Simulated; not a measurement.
# SiO2 (P3_121): the host for defect calculations, part 3 of 3

Aim: the runs on the perfect crystal SiO2 (P3_121) that a defect calculation needs first.

Plane-wave PAW DFT, r2SCAN; relaxation of the host's cell and atoms; PAW set soft_1 (the session's first sound run).

So far. Step 3 (Dielectric tensors of the host): The principal values of the electronic dielectric tensor are 2.49, 2.49 and 2.52. The principal values of the static dielectric tensor are 4.64, 4.64 and 4.86.

## (7) Defect free supercell relaxed from displaced atoms

This step: plane-wave PAW DFT, r2SCAN; relaxation of the defect-free supercell from random displacements, a test of the host's stability; PAW set soft_1.

File pristine.rattled/input.yaml:

```yaml
crystal:
  lattice:
    - [9.8422041343, 0.0, 0.0]
    - [-4.9211020672, 8.5235988096, 0.0]
    - [0.0, 0.0, 10.8330695259]
  atoms:
    - { symbol: Si, position: [0.2655143582, 0.2655143582, 0.0] }
    - { symbol: Si, position: [0.0, 0.2344856418, 0.3333333334] }
    - { symbol: Si, position: [0.2344856418, 0.0, 0.1666666666] }
    - { symbol: O, position: [0.1345190254, 0.2066064985, 0.3922921182] }
    - { symbol: O, position: [0.2933935015, 0.4279125269, 0.0589587848] }
    - { symbol: O, position: [0.0720874731, 0.3654809746, 0.2256254514] }
    - { symbol: O, position: [0.2066064985, 0.1345190254, 0.1077078818] }
    - { symbol: O, position: [0.3654809746, 0.0720874731, 0.2743745486] }
    - { symbol: O, position: [0.4279125269, 0.2933935015, 0.4410412152] }
    - { symbol: Si, position: [0.2655143582, 0.2655143582, 0.5] }
    - { symbol: Si, position: [0.0, 0.2344856418, 0.8333333333] }
    - { symbol: Si, position: [0.2344856418, 0.0, 0.6666666666] }
    - { symbol: O, position: [0.1345190254, 0.2066064985, 0.8922921182] }
    - { symbol: O, position: [0.2933935015, 0.4279125269, 0.5589587848] }
    - { symbol: O, position: [0.0720874731, 0.3654809746, 0.7256254514] }
    - { symbol: O, position: [0.2066064985, 0.1345190254, 0.6077078818] }
    - { symbol: O, position: [0.3654809746, 0.0720874731, 0.7743745486] }
    - { symbol: O, position: [0.4279125269, 0.2933935015, 0.9410412152] }
    - { symbol: Si, position: [0.2655143582, 0.7655143582, 0.0] }
    - { symbol: Si, position: [0.0, 0.7344856418, 0.3333333334] }
    - { symbol: Si, position: [0.2344856418, 0.5, 0.1666666666] }
    - { symbol: O, position: [0.1345190254, 0.7066064985, 0.3922921182] }
    - { symbol: O, position: [0.2933935015, 0.9279125269, 0.0589587848] }
    - { symbol: O, position: [0.0720874731, 0.8654809746, 0.2256254514] }
    - { symbol: O, position: [0.2066064985, 0.6345190254, 0.1077078818] }
    - { symbol: O, position: [0.3654809746, 0.5720874731, 0.2743745486] }
    - { symbol: O, position: [0.4279125269, 0.7933935015, 0.4410412152] }
    - { symbol: Si, position: [0.2655143582, 0.7655143582, 0.5] }
    - { symbol: Si, position: [0.0, 0.7344856418, 0.8333333333] }
    - { symbol: Si, position: [0.2344856418, 0.5, 0.6666666666] }
    - { symbol: O, position: [0.1345190254, 0.7066064985, 0.8922921182] }
    - { symbol: O, position: [0.2933935015, 0.9279125269, 0.5589587848] }
    - { symbol: O, position: [0.0720874731, 0.8654809746, 0.7256254514] }
    - { symbol: O, position: [0.2066064985, 0.6345190254, 0.6077078818] }
    - { symbol: O, position: [0.3654809746, 0.5720874731, 0.7743745486] }
    - { symbol: O, position: [0.4279125269, 0.7933935015, 0.9410412152] }
    - { symbol: Si, position: [0.7655143582, 0.2655143582, 0.0] }
    - { symbol: Si, position: [0.5, 0.2344856418, 0.3333333334] }
    - { symbol: Si, position: [0.7344856418, 0.0, 0.1666666666] }
    - { symbol: O, position: [0.6345190254, 0.2066064985, 0.3922921182] }
    - { symbol: O, position: [0.7933935015, 0.4279125269, 0.0589587848] }
    - { symbol: O, position: [0.5720874731, 0.3654809746, 0.2256254514] }
    - { symbol: O, position: [0.7066064985, 0.1345190254, 0.1077078818] }
    - { symbol: O, position: [0.8654809746, 0.0720874731, 0.2743745486] }
    - { symbol: O, position: [0.9279125269, 0.2933935015, 0.4410412152] }
    - { symbol: Si, position: [0.7655143582, 0.2655143582, 0.5] }
    - { symbol: Si, position: [0.5, 0.2344856418, 0.8333333333] }
    - { symbol: Si, position: [0.7344856418, 0.0, 0.6666666666] }
    - { symbol: O, position: [0.6345190254, 0.2066064985, 0.8922921182] }
    - { symbol: O, position: [0.7933935015, 0.4279125269, 0.5589587848] }
    - { symbol: O, position: [0.5720874731, 0.3654809746, 0.7256254514] }
    - { symbol: O, position: [0.7066064985, 0.1345190254, 0.6077078818] }
    - { symbol: O, position: [0.8654809746, 0.0720874731, 0.7743745486] }
    - { symbol: O, position: [0.9279125269, 0.2933935015, 0.9410412152] }
    - { symbol: Si, position: [0.7655143582, 0.7655143582, 0.0] }
    - { symbol: Si, position: [0.5, 0.7344856418, 0.3333333334] }
    - { symbol: Si, position: [0.7344856418, 0.5, 0.1666666666] }
    - { symbol: O, position: [0.6345190254, 0.7066064985, 0.3922921182] }
    - { symbol: O, position: [0.7933935015, 0.9279125269, 0.0589587848] }
    - { symbol: O, position: [0.5720874731, 0.8654809746, 0.2256254514] }
    - { symbol: O, position: [0.7066064985, 0.6345190254, 0.1077078818] }
    - { symbol: O, position: [0.8654809746, 0.5720874731, 0.2743745486] }
    - { symbol: O, position: [0.9279125269, 0.7933935015, 0.4410412152] }
    - { symbol: Si, position: [0.7655143582, 0.7655143582, 0.5] }
    - { symbol: Si, position: [0.5, 0.7344856418, 0.8333333333] }
    - { symbol: Si, position: [0.7344856418, 0.5, 0.6666666666] }
    - { symbol: O, position: [0.6345190254, 0.7066064985, 0.8922921182] }
    - { symbol: O, position: [0.7933935015, 0.9279125269, 0.5589587848] }
    - { symbol: O, position: [0.5720874731, 0.8654809746, 0.7256254514] }
    - { symbol: O, position: [0.7066064985, 0.6345190254, 0.6077078818] }
    - { symbol: O, position: [0.8654809746, 0.5720874731, 0.7743745486] }
    - { symbol: O, position: [0.9279125269, 0.7933935015, 0.9410412152] }
basis:
  ecutwfc: 500
  xc_grid: 2
hamiltonian:
  xc: r2scan
  pseudopotentials: { kind: paw, paw: { folder: soft_1 } }
kpoints:
  mp_grid: { grid: [1, 1, 1], shift: [0.25, 0.25, 0.25] }
scf:
  occupations: { method: fermi_dirac, width: 0.01 }
  max_iter: 80
output:
  forces: true
relax:
  f_tol: 0.01
  max_steps: 120
  random_displacement: { amplitude: 0.08, seed: 8268 }
checkpoint:
  write: "../pristine.rattled.run"
  compress: false
  write_wavefunctions: false
  write_every: 100000
```

Started as:

```
> dft run input.yaml --threads 8 --pin off --max-ram 22609MiB --backend cpu --events-out ev --progress --plain --runs-dir out
```

Numbers of over 12 decimals in the logs are rounded to 6 here.

What it wrote:

```text
[...]
Crystal: 72 atoms, lattice volume = 908.797 Å³
Basis set: ecut = 500 eV, 23025 PW (Γ), exchange–correlation on 144×144×160 points (8 copies of the dense FFT grid, shifted against one another)
Bands: 264, of which v1, the nominal top of the filled ones, is band 192 counted from 1 (191 counted from 0)
Symmetry: 1 space group operations
k-points: 1
[...]
SCF iter   1: F=—  HF=-42746.151906 eV  |F-HF|=—  |Δ(HF+E_count)|=         —  Δρ=1.33e-1  dr2=1.47e2  dr2_τ=1.70e1  ethr=3.10e-3  ⟨swp⟩=6.0  Hψ=1178  notcnv=0  defer=40
[...]
SCF iter   9: F=-42715.111482 eV  HF=-42715.111482 eV  |F-HF|=7.94e-8  |Δ(HF+E_count)|=   2.42e-6  Δρ=6.41e-6  dr2=3.10e-7  dr2_τ=4.52e-8  ethr=6.51e-10  ⟨swp⟩=5.0  Hψ=895  notcnv=0
SCF 1 converged in 9 iterations: F = -42715.111482 eV  dr2 = 3.10e-7
[...]
relax step   1: F+E_penalty+E_count = -42715.11148153 eV  Δ(F+E_penalty+E_count) = +0.000e0 eV  max|allowed force component| = 6.389e0 eV/Å  Δτ_max = 0.0000 Å  (9 SCF iters, dr2 threshold 2.50e-6 eV, accepted)
[...]
relax step   2: F+E_penalty+E_count = -42719.50760133 eV  Δ(F+E_penalty+E_count) = -4.396e0 eV  max|allowed force component| = 3.526e0 eV/Å  Δτ_max = 0.0527 Å  (6 SCF iters, dr2 threshold 1.00e-4 eV, accepted)
relax step   3: F+E_penalty+E_count = -42722.40522578 eV  Δ(F+E_penalty+E_count) = -2.898e0 eV  max|allowed force component| = 8.724e-2 eV/Å  Δτ_max = 0.0923 Å  (6 SCF iters, dr2 threshold 1.00e-4 eV, accepted)
relax step   4: F+E_penalty+E_count = -42722.41527945 eV  Δ(F+E_penalty+E_count) = -1.005e-2 eV  max|allowed force component| = 3.645e-3 eV/Å  Δτ_max = 0.0302 Å  (8 SCF iters, dr2 threshold 4.76e-7 eV, accepted)
[...]
SCF iter   2: F=-42722.415279 eV  HF=-42722.415279 eV  |F-HF|=1.19e-9  |Δ(HF+E_count)|=   3.18e-9  Δρ=1.52e-6  dr2=1.69e-8  dr2_τ=1.12e-9  ethr=1.59e-11  ⟨swp⟩=3.0  Hψ=603  notcnv=0
SCF 5 converged in 2 iterations: F = -42722.415279 eV  dr2 = 1.69e-8
relax step   5: F+E_penalty+E_count = -42722.41527946 eV  Δ(F+E_penalty+E_count) = -8.025e-9 eV  max|allowed force component| = 3.649e-3 eV/Å  Δτ_max = 0.0000 Å  (2 SCF iters, accepted)
[...]
SCF iter   2: F=-42722.415279 eV  HF=-42722.415279 eV  |F-HF|=5.53e-10  |Δ(HF+E_count)|=  1.89e-10  Δρ=8.26e-7  dr2=5.60e-9  dr2_τ=3.31e-10  ethr=4.40e-12  ⟨swp⟩=3.0  Hψ=482  notcnv=0
SCF 6 converged in 2 iterations: F = -42722.415279 eV  dr2 = 5.60e-9
SCF converged after 2 iterations
Free energy (F): -42722.415279 eV
[...]
Internal energy: -42722.415279 eV  (E = F + TS)
E sigma→0 (E₀):  -42722.415279 eV
Fermi energy:    5.703543 eV
[...]
--- Forces (eV/Å), atoms counted from 1 ---
  atom   1  Si     0.00147802    -0.00000599     0.00022130
  atom   2  Si    -0.00086011     0.00218714    -0.00001624
  atom   3  Si     0.00071858     0.00166675    -0.00043550
  atom   4  O      0.00051108    -0.00204743     0.00163088
  atom   5  O     -0.00153545     0.00248068     0.00172994
  atom   6  O      0.00195532     0.00025551     0.00106761
  atom   7  O      0.00023888     0.00330622    -0.00059672
  atom   8  O      0.00167909    -0.00187189    -0.00346400
  atom   9  O     -0.00025995    -0.00152725    -0.00126175
  atom  10  Si     0.00163469    -0.00142031    -0.00120861
  atom  11  Si    -0.00066600     0.00054167    -0.00081362
  atom  12  Si     0.00162072    -0.00157938     0.00015667
  atom  13  O      0.00250373    -0.00123950     0.00197597
  atom  14  O      0.00071606     0.00080449     0.00034411
  atom  15  O      0.00037129    -0.00034120    -0.00157488
  atom  16  O     -0.00022093     0.00047585    -0.00060688
  atom  17  O     -0.00093224    -0.00181793    -0.00117413
  atom  18  O     -0.00194770     0.00361029    -0.00087653
  atom  19  Si    -0.00000762    -0.00134347    -0.00244097
  atom  20  Si    -0.00119628     0.00284022     0.00049752
  atom  21  Si     0.00226626     0.00328611     0.00168431
  atom  22  O      0.00036788     0.00004497     0.00077869
  atom  23  O     -0.00201384     0.00055069    -0.00199397
  atom  24  O     -0.00050453     0.00237154     0.00027759
  atom  25  O     -0.00206450     0.00218420     0.00172635
  atom  26  O     -0.00300880    -0.00257108    -0.00263683
  atom  27  O     -0.00097565     0.00083777     0.00116463
  atom  28  Si    -0.00018360    -0.00087786    -0.00135640
  atom  29  Si    -0.00131396    -0.00067711    -0.00217111
  atom  30  Si     0.00023615    -0.00071074    -0.00238576
  atom  31  O      0.00214167    -0.00366827     0.00052425
  atom  32  O     -0.00035051     0.00062857     0.00345591
  atom  33  O      0.00125343    -0.00076611    -0.00000573
  atom  34  O      0.00092108    -0.00042164    -0.00135064
  atom  35  O     -0.00149141    -0.00111465    -0.00095878
  atom  36  O     -0.00130711    -0.00230813     0.00226103
  atom  37  Si     0.00065773    -0.00097123    -0.00223572
  atom  38  Si     0.00141462    -0.00033595     0.00084491
  atom  39  Si     0.00188120    -0.00123257    -0.00026223
  atom  40  O      0.00095556    -0.00327998     0.00183022
[...]
atom  61  O     -0.00102094     0.00077064    -0.00066080
  atom  62  O     -0.00161301     0.00103332    -0.00317374
  atom  63  O     -0.00036547     0.00033465     0.00110727
  atom  64  Si     0.00126849    -0.00053368     0.00090561
  atom  65  Si    -0.00037311    -0.00088122    -0.00050202
  atom  66  Si    -0.00116240    -0.00056046    -0.00086384
  atom  67  O      0.00228474    -0.00207844    -0.00027516
  atom  68  O     -0.00317028     0.00111747     0.00234119
  atom  69  O      0.00037934     0.00037001     0.00065827
  atom  70  O     -0.00077336     0.00165696     0.00242255
  atom  71  O      0.00114166    -0.00228120    -0.00120163
  atom  72  O     -0.00203926     0.00006533    -0.00031508
  max |Σ_I F_I| component: 1.21e-3 eV/Å
--- Relaxed structure (5 steps of the walk, 5 accepted, 0 SCFs on fresh bases) ---
  F+E_penalty+E_count = -42722.41527946 eV   max|allowed force component| = 3.649e-3 eV/Å
  atoms:
    - { symbol: Si, position: [0.266485, 0.264953, -0.000162] }
    - { symbol: Si, position: [0.000936, 0.234519, 0.333158] }
    - { symbol: Si, position: [0.235476, -0.000342, 0.166736] }
    - { symbol: O, position: [0.135685, 0.206989, 0.392111] }
    - { symbol: O, position: [0.294694, 0.427392, 0.058956] }
    - { symbol: O, position: [0.072833, 0.365024, 0.225055] }
    - { symbol: O, position: [0.207104, 0.133673, 0.107382] }
    - { symbol: O, position: [0.365898, 0.072285, 0.274851] }
    - { symbol: O, position: [0.429270, 0.294375, 0.440877] }
    - { symbol: Si, position: [0.266698, 0.266050, 0.499849] }
    - { symbol: Si, position: [0.001144, 0.234505, 0.833206] }
    - { symbol: Si, position: [0.235682, 0.000245, 0.666256] }
    - { symbol: O, position: [0.135730, 0.206554, 0.891937] }
    - { symbol: O, position: [0.294395, 0.428330, 0.558904] }
    - { symbol: O, position: [0.073235, 0.365790, 0.725700] }
    - { symbol: O, position: [0.207991, 0.134985, 0.607517] }
    - { symbol: O, position: [0.366707, 0.072041, 0.773971] }
    - { symbol: O, position: [0.428937, 0.292706, 0.941071] }
    - { symbol: Si, position: [0.267148, 0.765768, -0.000137] }
    - { symbol: Si, position: [0.000848, 0.733826, 0.333175] }
    - { symbol: Si, position: [0.235463, 0.499570, 0.166353] }
    - { symbol: O, position: [0.135311, 0.705966, 0.392285] }
    - { symbol: O, position: [0.295386, 0.928001, 0.059420] }
    - { symbol: O, position: [0.073064, 0.864531, 0.225254] }
    - { symbol: O, position: [0.207865, 0.634108, 0.107087] }
    - { symbol: O, position: [0.366107, 0.571741, 0.274354] }
    - { symbol: O, position: [0.428888, 0.793356, 0.440798] }
    - { symbol: Si, position: [0.266558, 0.765541, 0.499877] }
    - { symbol: Si, position: [0.001498, 0.735096, 0.833221] }
    - { symbol: Si, position: [0.235685, 0.500353, 0.666815] }
    - { symbol: O, position: [0.136266, 0.707542, 0.892072] }
    - { symbol: O, position: [0.294366, 0.928157, 0.558358] }
    - { symbol: O, position: [0.073246, 0.865739, 0.725225] }
    - { symbol: O, position: [0.208037, 0.635123, 0.608048] }
    - { symbol: O, position: [0.366688, 0.572165, 0.774552] }
    - { symbol: O, position: [0.429618, 0.793934, 0.940817] }
    - { symbol: Si, position: [0.766557, 0.265261, -7.523186245791902e-5] }
    - { symbol: Si, position: [0.500899, 0.234908, 0.333205] }
    - { symbol: Si, position: [0.735434, -0.000114, 0.166687] }
    - { symbol: O, position: [0.635678, 0.207375, 0.392088] }
    - { symbol: O, position: [0.794359, 0.427756, 0.058642] }
    - { symbol: O, position: [0.572721, 0.365285, 0.225007] }
    - { symbol: O, position: [0.707565, 0.134452, 0.107811] }
    - { symbol: O, position: [0.866076, 0.071899, 0.274684] }
    - { symbol: O, position: [0.929097, 0.293831, 0.440763] }
    - { symbol: Si, position: [0.766674, 0.265802, 0.499792] }
    - { symbol: Si, position: [0.501230, 0.234248, 0.833198] }
    - { symbol: Si, position: [0.735715, 8.379273089824502e-6, 0.666223] }
    - { symbol: O, position: [0.635702, 0.206201, 0.892055] }
    - { symbol: O, position: [0.794972, 0.428113, 0.559231] }
    - { symbol: O, position: [0.573480, 0.365559, 0.725723] }
    - { symbol: O, position: [0.707599, 0.134318, 0.607162] }
    - { symbol: O, position: [0.866599, 0.072289, 0.774014] }
    - { symbol: O, position: [0.929030, 0.293079, 0.941145] }
    - { symbol: Si, position: [0.767073, 0.765913, -7.305345062978925e-5] }
    - { symbol: Si, position: [0.500813, 0.734185, 0.333140] }
    - { symbol: Si, position: [0.735437, 0.499800, 0.166386] }
    - { symbol: O, position: [0.635389, 0.706395, 0.392123] }
    - { symbol: O, position: [0.794822, 0.928220, 0.058987] }
    - { symbol: O, position: [0.572926, 0.864970, 0.225255] }
    - { symbol: O, position: [0.708174, 0.634768, 0.107547] }
    - { symbol: O, position: [0.866097, 0.571361, 0.274411] }
    - { symbol: O, position: [0.928869, 0.793116, 0.440684] }
    - { symbol: Si, position: [0.766555, 0.765359, 0.499735] }
    - { symbol: Si, position: [0.501488, 0.734716, 0.833161] }
    - { symbol: Si, position: [0.735836, 0.500211, 0.666773] }
    - { symbol: O, position: [0.636130, 0.707037, 0.892139] }
    - { symbol: O, position: [0.794810, 0.927941, 0.558616] }
    - { symbol: O, position: [0.573359, 0.865286, 0.725131] }
    - { symbol: O, position: [0.707726, 0.634458, 0.607544] }
    - { symbol: O, position: [0.866698, 0.572594, 0.774570] }
    - { symbol: O, position: [0.929631, 0.794153, 0.941005] }
```

It took 48 s on 8 threads of Arm Neoverse V2, shared host; peak memory 2 GiB; 5.5 min of CPU time.

The steps of the relaxation:

```csv
step,energy less that of the first step (eV),largest force component (eV/Å)
1,0.0000,6.3891
2,-4.3961,3.5261
3,-7.2937,0.0872
4,-7.3038,0.0036
5,-7.3038,0.0036
```

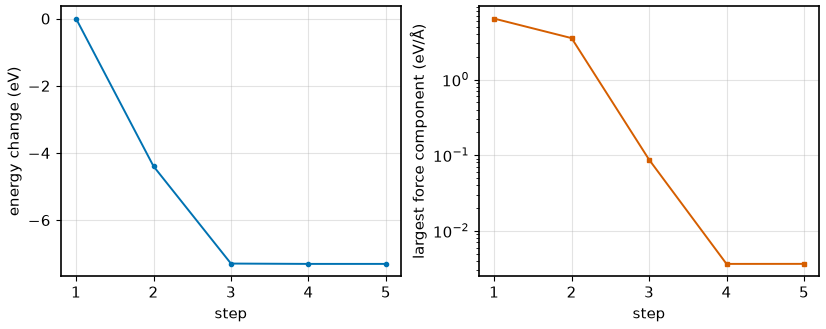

Energy and largest force along the relaxation.

The atoms that moved most (Å, from the sites as typed, ahead of the random displacement, the mean shift of all atoms taken out):

```csv
atom,dx,dy,dz,length
O8,-0.008,0.002,0.007,0.011
O23,0.008,0.001,0.007,0.010
O24,0.003,-0.008,-0.002,0.009
O9,-0.003,0.008,0.000,0.009
O31,0.001,0.008,-0.001,0.008
O7,-0.002,-0.007,-0.002,0.008
O40,-0.004,0.006,-0.001,0.007
O34,0.000,0.005,0.005,0.007
```

The relaxation ends 101 meV an atom lower than the displaced start, with a largest force component of 0.0036 eV/Å.

## (8) What came out

| Item | Value |
| --- | --- |
| primitive cell vectors, lengths | 4.921, 4.921, 5.417 Å |
| electronic dielectric constant | principal values (2.49, 2.49, 2.52) |
| static dielectric constant | principal values (4.64, 4.64, 4.86) |
| gap on the k-mesh of the response run (PBEsol) | 5.83 eV |
| supercell relaxed in its symmetry less the displaced and relaxed one | 0.000 eV |
| energy an atom at one point at (¼, ¼, ¼) less that on the dense mesh | 0.000 eV |

In words: Step 7: The energy fell by 7.304 eV from the randomly displaced start; against the sites as typed, O8 ends farthest off, by 0.01 Å, once the mean shift is taken out. The displaced cell ends within 0.01 eV of the symmetric one relaxed in its symmetry, so no lower structure shows in this supercell. The k-mesh can miss the band edges, so this gap is an upper bound at this level. All at zero temperature.

[Logs are printed without paths, hosts, clocks, repeated set-up lines and the standing remarks that a program may print on its own settings, such as how far it seeks lower states.]

[Hosts, paths, dates, database ids (printed as entryN), source tags and the programs' standing remarks are cut or masked in the printed files.]

[Runs of the host that timed out are not shown.]

[For some hosts the program warned that the k-mesh of the response run may be too coarse for force constants and the static dielectric constant; such warnings are not always shown.]
